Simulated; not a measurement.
**MgO (Fm-3m): all-electron LAPW single point in Python**

A script is to give an all-electron LAPW single point; the system is MgO (Fm-3m).

The COD entry's cell or inner coordinates are ideal or old and differ from later refinements, so a difference from it is no clean test against experiment.

All numbers are computed with the Python package of the program. Level of theory: DFT PBEsol, all-electron LAPW.

**Experimental background.**

From “Electronic structure of alkaline earth and post-transition metal oxides”, 2009, arxiv:0908.1581, for a bulk crystal of MgO: band gap 7.83 eV.

The runs below are set against these values where they give the same quantity.

### 1 Starting point

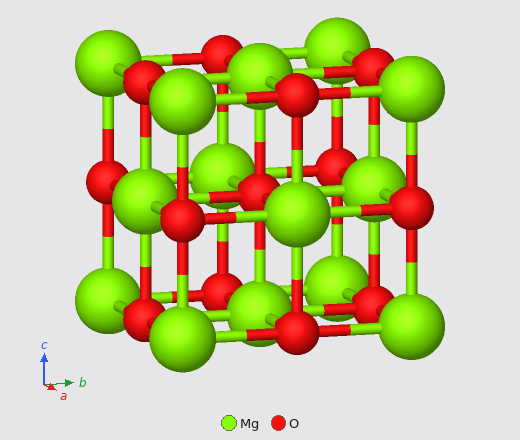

The starting structure, viewed slightly off an axis; magnesium green, oxygen red. The cell is the conventional one. Atoms on cell faces are repeated.

No structure file is read: the coordinates are typed or built in the script.

### 2 The code

The input, mgo_lapw.py:

```python
"""MgO with all its electrons on LAPW."""

import dft
from ase import Atoms
from ase.data import atomic_numbers
import spglib

atoms = Atoms(
    ["Mg", "O"],
    scaled_positions=[
        (0.0, 0.0, 0.0),
        (0.5, 0.5, 0.5),
    ],
    cell=[
        (0.0, 2.1085, 2.1085),
        (2.1085, 0.0, 2.1085),
        (2.1085, 2.1085, 0.0),
    ],
    pbc=True,
)
crystal = dft.Crystal.from_ase(atoms)

calculation = (
    crystal.calculation()
    .functional(dft.Functional.PBESOL)
    .kpoints(9)  # the mesh must be finer for metals
    .occupations("fixed")
    .scf(tolerance=1e-07)
    .pseudopotentials("all_electron", lapw=True)
    .band_table()
)
result = calculation.run(threads=1)
rep = result.report

energy = rep["free_energy_ev"]
print("MgO: {:.6f} eV = {:.6f} Ry = {:.6f} Ha".format(energy, energy / 13.605693, energy / 27.211386))
print("Fermi level {:.4f} eV, {} k-points, {} symmetry operations".format(rep["fermi_energy_ev"], rep["n_kpoints"], rep["n_symmetry_ops"]))

edges = rep.get("band_edges_ev")
if edges:
    print(f"band edges on the mesh: {edges[0]:.3f} and {edges[1]:.3f} eV, gap {edges[1] - edges[0]:.3f} eV")
else:
    print("no band edges reported (a metal, or a gap too narrow for this smearing); Fermi level", round(rep["fermi_energy_ev"], 3), "eV")

spg_cell = (result.lattice.cell_ang, [s.position_frac for s in result.lattice.sites], [atomic_numbers[s.symbol] for s in result.lattice.sites])
# space group as spglib finds it
found = spglib.get_symmetry_dataset(spg_cell, symprec=1e-3)
print(found.international, found.number, "point group", found.pointgroup)
for site, letter, group in zip(result.lattice.sites, found.wyckoffs, found.site_symmetry_symbols):
    print(f"  {site.symbol:2s} Wyckoff {letter}  site symmetry {group}")

errors = rep["lapw_basis_errors"]
print(f"estimated basis error {1000 * errors['total_ev_per_atom']:.3f} meV/atom, target {1000 * errors['basis_error_target_ev_per_atom']:.3f}")
for sphere in errors["spheres"]:
    print(f"  {sphere['species']:2s} muffin-tin radius {sphere['muffin_tin_radius_ang']:.3f} A, core shells {sphere['core_shells']}")
```

### 3 The run

Command:

```console
$ python mgo_lapw.py
```

The program printed:

```text
MgO: -7484.415367 eV = -550.094388 Ry = -275.047194 Ha
Fermi level 7.6887 eV, 35 k-points, 48 symmetry operations
band edges on the mesh: 7.689 and 12.291 eV, gap 4.602 eV
Fm-3m 225 point group m-3m
  Mg Wyckoff a  site symmetry m-3m
  O  Wyckoff b  site symmetry m-3m
estimated basis error 0.100 meV/atom, target 0.250
  O  muffin-tin radius 1.034 A, core shells 0
  Mg muffin-tin radius 1.074 A, core shells 1
```

Wall time 3.9 s (1 thread of Intel Xeon 6975P-C (Granite Rapids), shared host); peak memory 0.36 GiB.

Lines on the test bed's own set-up are left out of the output.

A comment line of the script is reworded here; the code is as run.

### 4 Size and end state of the run

From the engine's report, whether the script printed it or not:

| item | value |
| --- | --- |
| SCF cycles in all | 7 |
| k-points solved | 35 |
| plane waves | 307 |
| bands | 13 |
| valence electrons | 18 |
| free energy (eV) | -7484.41537 |
| Fermi level (eV) | 7.689 |
| lowest empty less highest filled level on the mesh, by band count (eV) | 4.602 |

### 5 The command-line twin

Run from a file, the same calculation prints its log.

The input, input.yaml:

```yaml
crystal:
  lattice:
    - [0.0, 2.1085, 2.1085]
    - [2.1085, 0.0, 2.1085]
    - [2.1085, 2.1085, 0.0]
  atoms:
    - { symbol: Mg, position: [0.0, 0.0, 0.0] }
    - { symbol: O, position: [0.5, 0.5, 0.5] }
kpoints:
  mp_grid: { grid: [9, 9, 9] }
hamiltonian:
  xc: pbesol
  pseudopotentials: { kind: all_electron, lapw: {} }
scf:
  convergence: { dr2_threshold: 1.0e-07 }
  occupations: { method: fixed }
output:
  eigenvalues: true
```

Command:

```console
$ dft run input.yaml --threads 1 --pin off --max-ram 3072MiB --backend cpu --events-out ev --progress --plain --runs-dir out
```

The program printed (excerpt; [...] marks lines left out):

```text
Warning: RAYON_NUM_THREADS=1 ignored (pool sized by the plan → 1); use --threads N
LAPW: plane waves up to 9.804 Å⁻¹, error target 2.5e-4 eV per atom; small_component_spin mean_spin; O in spheres of 1.034 Å, 8 of its electrons in bands, Dirac shells []; Mg in spheres of 1.074 Å, 10 of its electrons in bands, Dirac shells [] (how accurate: [...]
Pseudopotentials: kind: all_electron
Pseudopotential: Mg, LAPW, valence charge 10, lapw/all_electron/scalar/gaussian/Mg, Koelling and Harmon's equation, gaussian nucleus
Pseudopotential: O, LAPW, valence charge 8, lapw/all_electron/scalar/gaussian/O, Koelling and Harmon's equation, gaussian nucleus
Functional definition: PBEsol
[...]
davidson cushion auto → on  (no smearing: the cushion is to keep the highest requested band from converging to the state above it; pin scf.eigensolver.cushion to override)
Crystal: 2 atoms, lattice volume = 18.748 Å³
Basis set: ecut = 366.24105494780605 eV, 307 PW (Γ), exchange–correlation at level 2
Bands: 13, of which v1, the nominal top of the filled ones, is band 9 counted from 1 (8 counted from 0)
Symmetry: 48 space group operations
Space group: Fm-3m (ITA 225), of the structure as read, at distance tolerance 2.7e-5 Å
k-points: 35 of 729
[...]
SCF iter   1: F=—  HF=-7485.856673 eV  |F-HF|=—  |Δ(HF+E_count)|=         —  Δρ=1.03e-1  dr2=2.12e0  ethr=1.18e-2  ⟨swp⟩=2.0  Hψ=3005  notcnv=0
[...]
the basis was enlarged: its passes take 446.1 KiB over the memory plan, 1 of 1 planned eigensolver slots
[...]
SCF iter   7: F=-7484.415367 eV  HF=-7484.415367 eV  |F-HF|=3.21e-10  |Δ(HF+E_count)|=   1.95e-7  Δρ=2.60e-6  dr2=1.10e-9  ethr=1.79e-10  ⟨swp⟩=3.0  Hψ=1488  notcnv=0
[...]
SCF converged after 7 iterations
Free energy (F): -7484.415367 eV
[...]
E sigma→0 (E₀):  -7484.415367 eV
Fermi energy:    7.688730 eV
[...]
--- Band table (eV; the first three rows and the last of 35) ---
  k-point 0: bands = ["-493.7035", "-64.2116", "-31.1332", "-31.1332", "-31.1332", "-9.4850", "7.6887", "7.6887", "7.6887", "12.2910", "23.3110", "23.3110", "23.3110"]
[...]
```

It took 3.2 s on 1 thread of Intel Xeon 6975P-C (Granite Rapids), shared host; peak memory 0.3 GiB.

Script and command line differ by 0.000 meV in the energy.

### 6 Outcome

```
       quantity                               value
    free energy  -7484.4154 eV (-3742.2077 eV/atom)
gap on the mesh                             4.60 eV
```

In words: On the mesh the gap is 4.60 eV; the true edges may lie between its points. Measured gap of MgO: 7.83 eV (quoted in “Electronic structure of alkaline earth and post-transition metal oxides”, 2009, arxiv:0908.1581). This calculation gives 4.60 eV (-41.2 %). Semilocal functionals underestimate gaps, which is the main cause of such a shortfall; excitons and temperature, left out, lower measured gaps and so can't explain it. Caveats:
- All-electron totals depend on functional, relativistic treatment and basis; only differences at equal settings carry meaning.
- Along an axis with an odd division the mesh misses the point at one half; a gap read on a finite mesh is an upper bound on this functional's gap.
- Under fixed occupations the level called the Fermi level is the highest filled one on the SCF mesh; off the mesh a filled band can lie a little above it.
- The zero of the levels is a convention of the potentials, so an absolute Fermi energy is no work function.
- Of the deposited cell: the entry's cell lengths or inner coordinates differ somewhat from later room-temperature determinations.
- Levels are Kohn-Sham eigenvalues on this mesh.
